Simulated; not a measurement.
# Sc_Sr (−1) in a 54-atom cell of SrO (Fm-3m)

One charge state (−1) of a substitutional impurity in SrO (Fm-3m), run in a cell of 54 host atoms with 1 Sr taken out and 1 Sc put in.

Main program and level: unnamed code; plane-wave PAW DFT, r2SCAN; relaxation and single points of a defect supercell at fixed charge in a uniform background.

### 1. The starting structure

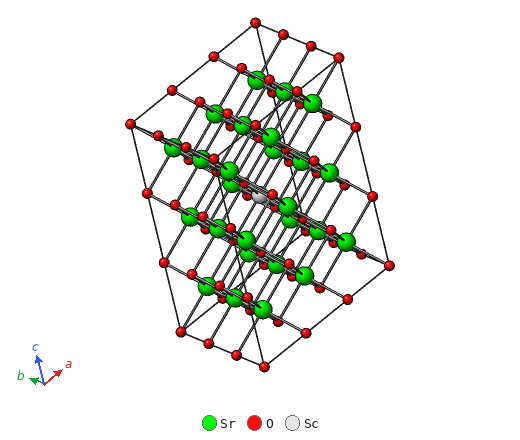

Start, viewed from a free direction; strontium green, oxygen red, scandium white. Bonds to atoms that aren't drawn are left out. Some periodic images of atoms are drawn too.

The cell holds 54 atoms: 26 Sr, 27 O and 1 Sc. Cell: a = 10.947 Å, b = 10.947 Å, c = 10.947 Å, α = 60.0°, β = 60.0°, γ = 60.0°. It derives from SrO (space group Fm-3m). Nearest the centre at fractional (0.500, 0.500, 0.500): Sc27 at 0.00 Å, O30 at 2.58 Å, O36 at 2.58 Å, O52 at 2.58 Å, O48 at 2.58 Å, O46 at 2.58 Å, O34 at 2.58 Å, Sr11 at 3.65 Å. The cell carries charge −1.

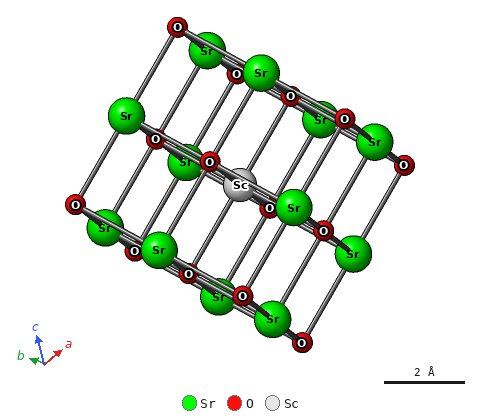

The atoms within 5 Å of the centre.

Known beforehand: the electronic dielectric constant, 3.86, and the static one, 21.43, computed on the host (DFPT, PBEsol, on the r2SCAN cell), and a cell off the functional's own equilibrium shifts the ionic part.

The cell's shortest repeat is 10.9 Å.

### 2. Relaxing the atoms, r2SCAN

Random displacements of about 0.05 Å break the site symmetry at the start, so that the relaxation can reach a distorted minimum if there is one. Forces are taken at one point at (¼, ¼, ¼). The cell holds 1 electron more than the neutral one, with a uniform background that keeps it neutral on the whole.

qm1.relax/input.yaml

```yaml
crystal:
  lattice:
    - [0.0, 7.74040792, 7.74040792]
    - [7.74040792, 0.0, 7.74040792]
    - [7.74040792, 7.74040792, 0.0]
  atoms:
    - { symbol: Sr, position: [0.16666667, 0.16666667, 0.16666667] }
    - { symbol: O, position: [0.0, 0.0, 0.0] }
    - { symbol: Sr, position: [0.16666667, 0.16666667, 0.5] }
    - { symbol: O, position: [0.0, 0.0, 0.33333333] }
    - { symbol: Sr, position: [0.16666667, 0.16666667, 0.83333333] }
    - { symbol: O, position: [0.0, 0.0, 0.66666667] }
    - { symbol: Sr, position: [0.16666667, 0.5, 0.16666667] }
    - { symbol: O, position: [0.0, 0.33333333, 0.0] }
    - { symbol: Sr, position: [0.16666667, 0.5, 0.5] }
    - { symbol: O, position: [0.0, 0.33333333, 0.33333333] }
    - { symbol: Sr, position: [0.16666667, 0.5, 0.83333333] }
    - { symbol: O, position: [0.0, 0.33333333, 0.66666667] }
    - { symbol: Sr, position: [0.16666667, 0.83333333, 0.16666667] }
    - { symbol: O, position: [0.0, 0.66666667, 0.0] }
    - { symbol: Sr, position: [0.16666667, 0.83333333, 0.5] }
    - { symbol: O, position: [0.0, 0.66666667, 0.33333333] }
    - { symbol: Sr, position: [0.16666667, 0.83333333, 0.83333333] }
    - { symbol: O, position: [0.0, 0.66666667, 0.66666667] }
    - { symbol: Sr, position: [0.5, 0.16666667, 0.16666667] }
    - { symbol: O, position: [0.33333333, 0.0, 0.0] }
    - { symbol: Sr, position: [0.5, 0.16666667, 0.5] }
    - { symbol: O, position: [0.33333333, 0.0, 0.33333333] }
    - { symbol: Sr, position: [0.5, 0.16666667, 0.83333333] }
    - { symbol: O, position: [0.33333333, 0.0, 0.66666667] }
    - { symbol: Sr, position: [0.5, 0.5, 0.16666667] }
    - { symbol: O, position: [0.33333333, 0.33333333, 0.0] }
    - { symbol: Sc, position: [0.5, 0.5, 0.5] }
    - { symbol: O, position: [0.33333333, 0.33333333, 0.33333333] }
    - { symbol: Sr, position: [0.5, 0.5, 0.83333333] }
    - { symbol: O, position: [0.33333333, 0.33333333, 0.66666667] }
    - { symbol: Sr, position: [0.5, 0.83333333, 0.16666667] }
    - { symbol: O, position: [0.33333333, 0.66666667, 0.0] }
    - { symbol: Sr, position: [0.5, 0.83333333, 0.5] }
    - { symbol: O, position: [0.33333333, 0.66666667, 0.33333333] }
    - { symbol: Sr, position: [0.5, 0.83333333, 0.83333333] }
    - { symbol: O, position: [0.33333333, 0.66666667, 0.66666667] }
    - { symbol: Sr, position: [0.83333333, 0.16666667, 0.16666667] }
    - { symbol: O, position: [0.66666667, 0.0, 0.0] }
    - { symbol: Sr, position: [0.83333333, 0.16666667, 0.5] }
    - { symbol: O, position: [0.66666667, 0.0, 0.33333333] }
    - { symbol: Sr, position: [0.83333333, 0.16666667, 0.83333333] }
    - { symbol: O, position: [0.66666667, 0.0, 0.66666667] }
    - { symbol: Sr, position: [0.83333333, 0.5, 0.16666667] }
    - { symbol: O, position: [0.66666667, 0.33333333, 0.0] }
    - { symbol: Sr, position: [0.83333333, 0.5, 0.5] }
    - { symbol: O, position: [0.66666667, 0.33333333, 0.33333333] }
    - { symbol: Sr, position: [0.83333333, 0.5, 0.83333333] }
    - { symbol: O, position: [0.66666667, 0.33333333, 0.66666667] }
    - { symbol: Sr, position: [0.83333333, 0.83333333, 0.16666667] }
    - { symbol: O, position: [0.66666667, 0.66666667, 0.0] }
    - { symbol: Sr, position: [0.83333333, 0.83333333, 0.5] }
    - { symbol: O, position: [0.66666667, 0.66666667, 0.33333333] }
    - { symbol: Sr, position: [0.83333333, 0.83333333, 0.83333333] }
    - { symbol: O, position: [0.66666667, 0.66666667, 0.66666667] }
  host:
    repeats: [3, 3, 3]
    atoms:
      - { symbol: Sr, position: [0.5, 0.5, 0.5] }
      - { symbol: O, position: [0.0, 0.0, 0.0] }
total_charge: -1
basis:
  ecutwfc: 500
  xc_grid: 2
hamiltonian:
  xc: r2scan
  pseudopotentials: { kind: paw, paw: { folder: soft_1 } }
kpoints:
  mp_grid: { grid: [1, 1, 1], shift: [0.25, 0.25, 0.25] }
scf:
  occupations: { method: fixed }
  max_iter: 100
output:
  forces: true
  charged_corrections:
    epsilon: 3.86
    static_epsilon: 21.43
    defect_position: [0.5, 0.5, 0.5]
relax:
  f_tol: 0.02
  max_steps: 80
  random_displacement: { amplitude: 0.05, seed: 7680 }
checkpoint:
  write: "../qm1.relax.run"
  compress: false
  write_wavefunctions: true
  write_every: 100000
```

On the command line:

```console
dft run input.yaml --threads 4 --pin off --max-ram 15073MiB --backend cpu --events-out ev --progress --plain --runs-dir out
```

Numbers of over 12 decimals in the logs are rounded to 6 here.

Output:

```text
[... repeated set-up lines and file paths are left out, and long positions are rounded to six places ...]
Engine: dft, x86_64-unknown-linux-gnu
Pseudopotentials: kind: paw
Pseudopotential: Sr, paw, valence charge 10, recommended cutoff 500 eV (meta_gga), soft_1/Sr.paw
Pseudopotential: O, paw, valence charge 6, recommended cutoff 500 eV (meta_gga), soft_1/O.paw
Pseudopotential: Sc, paw, valence charge 11, recommended cutoff 500 eV (meta_gga), soft_1/Sc.paw
Functional definition: r2SCAN
  parameter k0 = 0.174
  parameter k1 = 0.065
  parameter a1 = 4.9479
  exchange = r2scan_x(k0 = k0, k1 = k1, a1 = a1)
  correlation = r2scan_c
Crystal: 54 atoms, lattice volume = 927.516 Å³
Basis set: ecut = 500 eV, 23505 PW (Γ), exchange–correlation on 160×160×160 points (8 copies of the dense FFT grid, shifted against one another)
Bands: 271, of which v1, the nominal top of the filled ones, is band 217 counted from 1 (216 counted from 0)
Symmetry: 1 space group operations
k-points: 1
Non-local potential: Sr, projectors of the file, l = 0: 3, l = 1: 2, l = 2: 2
Non-local potential: O, projectors of the file, l = 0: 2, l = 1: 2, l = 2: 1
Non-local potential: Sc, projectors of the file, l = 0: 3, l = 1: 2, l = 2: 3, l = 3: 1
PAW form: soft (Blöchl's): semilocal exchange-correlation on the pseudo side does not see the compensation charge
PAW frozen core: Sr, regenerated for the run's functional (the file was generated under x = pbe(κ = 0.804, μ = 0.219515), c = pbe(β = 0.066725))
PAW frozen core: O, regenerated for the run's functional (the file was generated under x = pbe(κ = 0.804, μ = 0.219515), c = pbe(β = 0.066725))
PAW frozen core: Sc, regenerated for the run's functional (the file was generated under x = pbe(κ = 0.804, μ = 0.219515), c = pbe(β = 0.066725))
PAW one-centre angular grid: Sr, 302 points (default); XC on 160 Gauss nodes
PAW one-centre angular grid: O, 302 points (default); XC on 160 Gauss nodes
PAW one-centre angular grid: Sc, 590 points (default); XC on 224 Gauss nodes
Initial density: superposition of atomic densities (chi_scale 0.1, normalization cell, long waves kept (reshape's long-wave potential 0.10 eV rms))
Initial wavefunctions: pseudopotential atomic-orbital guess
Functional: x = r2scan, c = r2scan; τ floored in thin density (d = 2e-4 eV/Å³)
SCF iter   1: F=—  HF=-110004.891092 eV  |F-HF|=—  |Δ(HF+E_count)|=         —  Δρ=7.90e-2  dr2=5.14e1  dr2_τ=1.95e0  ethr=3.10e-3  ⟨swp⟩=14.0  Hψ=1594  notcnv=0  defer=52
preconditioner: auto → Resta (q_TF=auto, 2.404 Å⁻¹)  ε∞=3.3  [insulator: Δε(μ)=0.022 eV  Ē_g=15.681 eV  n_scr=228 (ndim 8)  ℏωp=23.6 eV  f_vac=0.000  ε∞_Penn≈3.3]
SCF iter   2: F=—  HF=-110002.240351 eV  |F-HF|=—  |Δ(HF+E_count)|=    2.65e0  Δρ=3.49e-2  dr2=1.42e1  dr2_τ=1.77e0  ethr=3.10e-3  ⟨swp⟩=8.0  Hψ=871  notcnv=0  defer=51
SCF iter   3: F=—  HF=-110001.736638 eV  |F-HF|=—  |Δ(HF+E_count)|=   5.04e-1  Δρ=1.74e-2  dr2=4.71e0  dr2_τ=1.54e-1  ethr=3.10e-3  ⟨swp⟩=7.0  Hψ=542  notcnv=0  defer=52
SCF iter   4: F=—  HF=-110002.891366 eV  |F-HF|=—  |Δ(HF+E_count)|=    1.15e0  Δρ=2.12e-2  dr2=6.82e0  dr2_τ=2.90e-1  ethr=1.09e-3  ⟨swp⟩=8.0  Hψ=536  notcnv=0  defer=52
SCF iter   5: F=—  HF=-110002.534432 eV  |F-HF|=—  |Δ(HF+E_count)|=   3.57e-1  Δρ=7.78e-3  dr2=9.62e-1  dr2_τ=1.40e-2  ethr=1.09e-3  ⟨swp⟩=6.0  Hψ=816  notcnv=0  defer=49
SCF iter   6: F=—  HF=-110002.516213 eV  |F-HF|=—  |Δ(HF+E_count)|=   1.82e-2  Δρ=2.31e-3  dr2=4.55e-2  dr2_τ=4.24e-3  ethr=2.22e-4  ⟨swp⟩=5.0  Hψ=808  notcnv=0  defer=51
SCF iter   7: F=—  HF=-110002.514291 eV  |F-HF|=—  |Δ(HF+E_count)|=   1.92e-3  Δρ=1.22e-3  dr2=2.30e-2  dr2_τ=6.56e-4  ethr=1.05e-5  ⟨swp⟩=4.0  Hψ=323  notcnv=0  defer=52
SCF iter   8: F=—  HF=-110002.513518 eV  |F-HF|=—  |Δ(HF+E_count)|=   7.73e-4  Δρ=2.30e-4  dr2=5.22e-4  dr2_τ=4.78e-5  ethr=5.30e-6  ⟨swp⟩=4.0  Hψ=298  notcnv=0  defer=52
SCF iter   9: F=—  HF=-110002.515469 eV  |F-HF|=—  |Δ(HF+E_count)|=   1.95e-3  Δρ=2.98e-4  dr2=8.09e-4  dr2_τ=2.89e-5  ethr=1.20e-7  ⟨swp⟩=4.0  Hψ=448  notcnv=0  defer=52
SCF iter  10: F=—  HF=-110002.515470 eV  |F-HF|=—  |Δ(HF+E_count)|=   1.71e-6  Δρ=1.03e-4  dr2=9.64e-5  dr2_τ=5.08e-6  ethr=1.20e-7  ⟨swp⟩=4.0  Hψ=445  notcnv=0  defer=52
SCF iter  11: F=—  HF=-110002.515485 eV  |F-HF|=—  |Δ(HF+E_count)|=   1.42e-5  Δρ=1.52e-4  dr2=1.85e-4  dr2_τ=6.99e-6  ethr=2.22e-8  ⟨swp⟩=4.0  Hψ=445  notcnv=0  defer=52
SCF iter  12: F=—  HF=-110002.515480 eV  |F-HF|=—  |Δ(HF+E_count)|=   4.38e-6  Δρ=3.52e-5  dr2=1.05e-5  dr2_τ=5.09e-7  ethr=2.22e-8  ⟨swp⟩=4.0  Hψ=445  notcnv=0  defer=52
SCF iter  13: F=-110002.515480 eV  HF=-110002.515481 eV  |F-HF|=1.14e-6  |Δ(HF+E_count)|=   7.36e-7  Δρ=2.08e-5  dr2=2.92e-6  dr2_τ=2.56e-7  ethr=2.30e-9  ⟨swp⟩=8.0  Hψ=795  notcnv=0
SCF 1 converged in 13 iterations: F = -110002.515480 eV  dr2 = 2.92e-6
  greatest PAW one-centre occupation: 0.997 electrons in one spin orbital (limit 2), on the Sc atom at site 26 (counted from 0), in its partial waves of l = 0
relax step   1: F+E_penalty+E_count = -110002.51547979 eV  Δ(F+E_penalty+E_count) = +0.000e0 eV  max|allowed force component| = 9.311e-1 eV/Å  Δτ_max = 0.0000 Å  (13 SCF iters, dr2 threshold 1.00e-5 eV, accepted)
[... the SCF cycles and remarks between the steps are left out from here to the last step ...]
relax step   2: F+E_penalty+E_count = -110003.05566021 eV  Δ(F+E_penalty+E_count) = -5.402e-1 eV  max|allowed force component| = 8.162e-1 eV/Å  Δτ_max = 0.1949 Å  (8 SCF iters, dr2 threshold 5.42e-5 eV, accepted)
relax step   3: F+E_penalty+E_count = -110003.55506044 eV  Δ(F+E_penalty+E_count) = -4.994e-1 eV  max|allowed force component| = 4.562e-1 eV/Å  Δτ_max = 0.0816 Å  (8 SCF iters, dr2 threshold 4.16e-5 eV, accepted)
relax step   4: F+E_penalty+E_count = -110003.74602178 eV  Δ(F+E_penalty+E_count) = -1.910e-1 eV  max|allowed force component| = 2.895e-1 eV/Å  Δτ_max = 0.1068 Å  (7 SCF iters, dr2 threshold 6.50e-5 eV, accepted)
relax step   5: F+E_penalty+E_count = -110003.77420452 eV  Δ(F+E_penalty+E_count) = -2.818e-2 eV  max|allowed force component| = 2.552e-1 eV/Å  Δτ_max = 0.0603 Å  (6 SCF iters, dr2 threshold 2.62e-5 eV, accepted)
relax step   6: F+E_penalty+E_count = -110003.76245443 eV  Δ(F+E_penalty+E_count) = +1.175e-2 eV  max|allowed force component| = 2.100e-1 eV/Å  Δτ_max = 0.0762 Å  (6 SCF iters, dr2 threshold 2.62e-5 eV, rejected (line search))
relax step   7: F+E_penalty+E_count = -110003.79777397 eV  Δ(F+E_penalty+E_count) = -2.357e-2 eV  max|allowed force component| = 1.099e-1 eV/Å  Δτ_max = 0.0378 Å  (8 SCF iters, accepted)
relax step   8: F+E_penalty+E_count = -110003.80501898 eV  Δ(F+E_penalty+E_count) = -7.245e-3 eV  max|allowed force component| = 5.996e-2 eV/Å  Δτ_max = 0.0566 Å  (7 SCF iters, dr2 threshold 2.24e-6 eV, accepted)
relax step   9: F+E_penalty+E_count = -110003.79695488 eV  Δ(F+E_penalty+E_count) = +8.064e-3 eV  max|allowed force component| = 1.049e-1 eV/Å  Δτ_max = 0.0223 Å  (7 SCF iters, dr2 threshold 6.67e-7 eV, rejected (line search))
relax step  10: F+E_penalty+E_count = -110003.80980155 eV  Δ(F+E_penalty+E_count) = -4.783e-3 eV  max|allowed force component| = 2.368e-2 eV/Å  Δτ_max = 0.0108 Å  (8 SCF iters, accepted)
relax step  11: F+E_penalty+E_count = -110003.81029744 eV  Δ(F+E_penalty+E_count) = -4.959e-4 eV  max|allowed force component| = 1.100e-2 eV/Å  Δτ_max = 0.0072 Å  (7 SCF iters, accepted)
SCF iter   1: F=—  HF=-110003.808421 eV  |F-HF|=—  |Δ(HF+E_count)|=         —  Δρ=7.17e-4  dr2=6.07e-3  dr2_τ=1.94e-2  ethr=1.00e-5  ⟨swp⟩=6.0  Hψ=465  notcnv=0  defer=52
SCF iter   2: F=—  HF=-110003.808956 eV  |F-HF|=—  |Δ(HF+E_count)|=   5.35e-4  Δρ=3.12e-4  dr2=1.10e-3  dr2_τ=5.59e-5  ethr=1.40e-6  ⟨swp⟩=2.0  Hψ=481  notcnv=0  defer=52
SCF iter   3: F=—  HF=-110003.809026 eV  |F-HF|=—  |Δ(HF+E_count)|=   7.05e-5  Δρ=1.48e-4  dr2=2.35e-4  dr2_τ=2.55e-5  ethr=2.54e-7  ⟨swp⟩=2.0  Hψ=443  notcnv=0  defer=52
SCF iter   4: F=—  HF=-110003.809019 eV  |F-HF|=—  |Δ(HF+E_count)|=   7.18e-6  Δρ=4.62e-5  dr2=2.18e-5  dr2_τ=1.58e-6  ethr=5.42e-8  ⟨swp⟩=2.0  Hψ=443  notcnv=0  defer=52
SCF iter   5: F=—  HF=-110003.810759 eV  |F-HF|=—  |Δ(HF+E_count)|=   1.74e-3  Δρ=1.97e-5  dr2=4.23e-6  dr2_τ=4.25e-7  ethr=5.02e-9  ⟨swp⟩=2.0  Hψ=443  notcnv=0  defer=45
SCF iter   6: F=—  HF=-110003.810759 eV  |F-HF|=—  |Δ(HF+E_count)|=   1.67e-7  Δρ=8.80e-6  dr2=5.94e-7  dr2_τ=7.93e-8  ethr=9.75e-10  ⟨swp⟩=2.0  Hψ=443  notcnv=0  defer=45
SCF iter   7: F=-110003.810759 eV  HF=-110003.810759 eV  |F-HF|=2.34e-9  |Δ(HF+E_count)|=   5.70e-9  Δρ=3.16e-6  dr2=5.93e-8  dr2_τ=7.39e-9  ethr=2.30e-11  ⟨swp⟩=6.0  Hψ=979  notcnv=0
SCF 12 converged in 7 iterations: F = -110003.810759 eV  dr2 = 5.93e-8
relax step  12: F+E_penalty+E_count = -110003.81075885 eV  Δ(F+E_penalty+E_count) = -4.614e-4 eV  max|allowed force component| = 1.272e-2 eV/Å  Δτ_max = 0.0109 Å  (7 SCF iters, accepted)
NSCF: frozen V_eff on 1 k-points
the band table was solved once a step of the walk had ended and its energy, with any forces and stress, was formed, with the checks that follow a solve (1446 applications of the Hamiltonian). They found nothing against the state; [...]
iter 1 solved again at ethr=1.36e-11 eV; its pass at ethr=3.10e-3 eV (dr2=5.91e-8 eV) is discarded
SCF iter   1: F=—  HF=-110003.810759 eV  |F-HF|=—  |Δ(HF+E_count)|=         —  Δρ=3.16e-6  dr2=5.92e-8  dr2_τ=7.39e-9  ethr=1.36e-11  ⟨swp⟩=1.0  Hψ=753  notcnv=0
SCF iter   2: F=-110003.810759 eV  HF=-110003.810759 eV  |F-HF|=6.34e-9  |Δ(HF+E_count)|=   1.09e-8  Δρ=1.72e-6  dr2=1.60e-8  dr2_τ=2.19e-9  ethr=1.36e-11  ⟨swp⟩=4.0  Hψ=749  notcnv=0
SCF 13 converged in 2 iterations: F = -110003.810759 eV  dr2 = 1.60e-8
NSCF: frozen V_eff on 1 k-points
the band table was solved once a step of the walk had ended and its energy, with any forces and stress, was formed, with the checks that follow a solve (954 applications of the Hamiltonian). They found nothing against the state; [...]
SCF converged after 2 iterations
Free energy (F): -110003.810759 eV
Harris-Foulkes:  -110003.810759 eV  (|F-HF|=6.34e-9)
Internal energy: -110003.810759 eV  (E = F + TS)
E sigma→0 (E₀):  -110003.810759 eV
Fermi energy:    11.563795 eV
--- Per-component energies (eV) ---
  E_band       = -2054.608346
  E_kinetic    = 10928.191993
  E_local      = -24442.163172  (includes V_loc(G=0)·N_el)
  E_nonlocal   = 7576.351198
  E_hartree    = 6682.001840
  E_xc         = -6349.536033
  E_vxc        = -7397.423949  (∫ρ·V_xc dr)
  E_paw        = -75944.754090  (= ΣΔE_a)
  E_vpaw       = -2509.320568  (= ΣTr[D̂ρ^β])
  E_aug_tail   = 0.007361  (compensation charges beyond the density's cutoff)
  E_vtau       = 425.745526  (kinetic-family band-sum trace: ∫τ·v_τ [+ j·A + Jᵃ·Aᵃ] dr)
  E_ewald      = -28449.012012
  E_core_change = -4.897843  (= ΣΔE_core)
  E_smearing   = -0.000000  (= −TS)
  E_closure    = 0.000000  (closes the sum)
  E_deformation_potential = -18.443174  (in the stress; not in F)
  Σ components = -110003.810759   (vs F -110003.810759, Δ=0.00e0)
--- Forces (eV/Å), atoms counted from 1 ---
  atom   1  Sr    -0.00021027    -0.00284393    -0.00600502
  atom   2  O      0.00051860    -0.00082408     0.00062755
  [... 6 atoms left out ...]
  atom   9  Sr    -0.00279411     0.01258087    -0.00231909
  [... 1 atom left out ...]
  atom  11  Sr     0.00016118     0.00137758    -0.00180579
  [... 3 atoms left out ...]
  atom  15  Sr    -0.00167342     0.00243055    -0.00202508
  [... 11 atoms left out ...]
  atom  27  Sc    -0.00015197    -0.00115201     0.00347261
  [... 2 atoms left out ...]
  atom  30  O     -0.00236141     0.00070152     0.00124318
  [... 3 atoms left out ...]
  atom  34  O      0.00231505    -0.00376214     0.00025689
  [... 1 atom left out ...]
  atom  36  O     -0.00139418    -0.00145162     0.00213959
  [... 9 atoms left out ...]
  atom  46  O     -0.00491966     0.00448990    -0.00296511
  [... 1 atom left out ...]
  atom  48  O     -0.00733255     0.00371047    -0.00074911
  [... 3 atoms left out ...]
  atom  52  O      0.00358435    -0.00026969     0.00079620
  [... 2 atoms left out ...]
  max |Σ_I F_I| component: 7.82e-3 eV/Å
--- Charged-cell corrections in eV (Makov–Payne, q = -1.000 e, ε = 21.430) ---
  F (periodic)     = -110003.810759  (uncorrected; the corrections below are reported, never added to it)
  E_corr1          = +0.099502  (monopole, q²α_M/2εL)
  F Makov-Payne    = -110003.711257  (F + E_corr1; no measured alignment; for a localised charge, not one spread in a band: unchecked)
  no potential alignment in this run, which stands beside a crystal: run the host's input off dft write-host-input, and read the two finished runs by dft place-levels (neither reads a slab, a wire or a sheet, whose cell leaves a vacuum)
--- Band table (eV) ---
  k-point 0: bands = ["-41.8826", "-26.0754", "-26.0317", "-26.0244", [... 263 left out ...] "15.2460", "15.3242", "15.5101", "15.5218"]
--- Relaxed structure (12 steps of the walk, 10 accepted, 0 SCFs on fresh bases) ---
  F+E_penalty+E_count = -110003.81075885 eV   max|allowed force component| = 1.272e-2 eV/Å
  atoms:
    - { symbol: Sr, position: [0.167352, 0.166428, 0.167035] }
    - { symbol: O, position: [0.000556, -0.000496, 0.000172] }
    [... 6 atoms left out ...]
    - { symbol: Sr, position: [0.169704, 0.501495, 0.499303] }
    [... 1 atom left out ...]
    - { symbol: Sr, position: [0.170212, 0.499643, 0.830377] }
    [... 3 atoms left out ...]
    - { symbol: Sr, position: [0.170618, 0.829602, 0.500099] }
    [... 11 atoms left out ...]
    - { symbol: Sc, position: [0.500547, 0.499488, 0.500221] }
    [... 2 atoms left out ...]
    - { symbol: O, position: [0.351792, 0.352605, 0.647801] }
    [... 3 atoms left out ...]
    - { symbol: O, position: [0.354084, 0.646351, 0.352158] }
    [... 1 atom left out ...]
    - { symbol: O, position: [0.353084, 0.646342, 0.648838] }
    [... 9 atoms left out ...]
    - { symbol: O, position: [0.647469, 0.351602, 0.353461] }
    [... 1 atom left out ...]
    - { symbol: O, position: [0.648291, 0.352897, 0.646694] }
    [... 3 atoms left out ...]
    - { symbol: O, position: [0.647542, 0.647951, 0.352773] }
    [... 2 atoms left out ...]
```

Wall time 1.7 min (4 threads of Intel Xeon 6975P-C (Granite Rapids), shared host); peak memory 2.4 GiB.

(Part 1 of 2 ends here.)

[Logs are printed without paths, hosts, clocks, repeated set-up lines and the standing remarks that a program may print on its own settings, such as how far it seeks lower states.]

[Hosts, paths, dates, database ids (printed as entryN), source tags and the programs' standing remarks are cut or masked in the printed files.]

[A defect's name tells the site on which it was built; relaxed atoms can leave that site.]

[For some hosts the program warned that the k-mesh of the response run may be too coarse for force constants and the static dielectric constant; such warnings are not shown here.]
